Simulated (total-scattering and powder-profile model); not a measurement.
# How small particles of GaAs scatter

GaAs in the cubic space group Pa3̄, a = 7.053 Å (computed by DFT). The scattering of X-rays by spheres cut from this crystal, 1, 2.4 and 3 nm across, was summed over all pairs of atoms (Debye's formula). The particles keep the crystal's positions; real surfaces would relax.

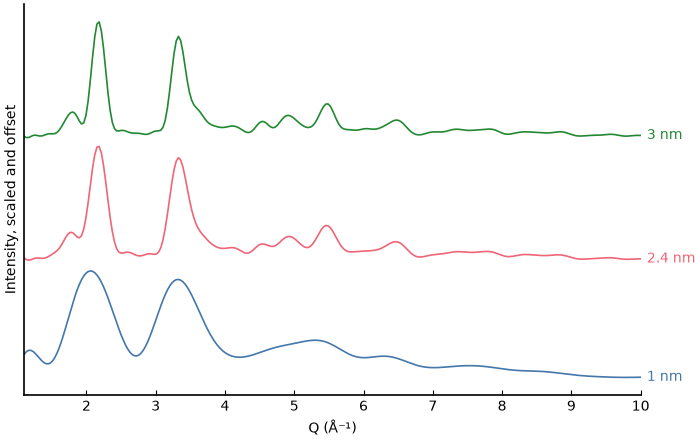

The strongest peak of the largest particle stands at 2.18 Å⁻¹. Its width at half height, counted from the valleys beside it, shrinks from 0.27 Å⁻¹ at 2.4 nm to 0.22 Å⁻¹ at 3 nm. A sphere of diameter D gives peaks about 7/D wide, 0.23 Å⁻¹ for 3 nm. The smallest particle has only 24 atoms, the largest 640. With so few, the lines of the crystal become broad humps. Cut out around one atom, the smallest sphere doesn't have the crystal's composition either: it holds 14 As and 10 Ga atoms. This is not the usual form of GaAs, which has the space group F4̄3m.
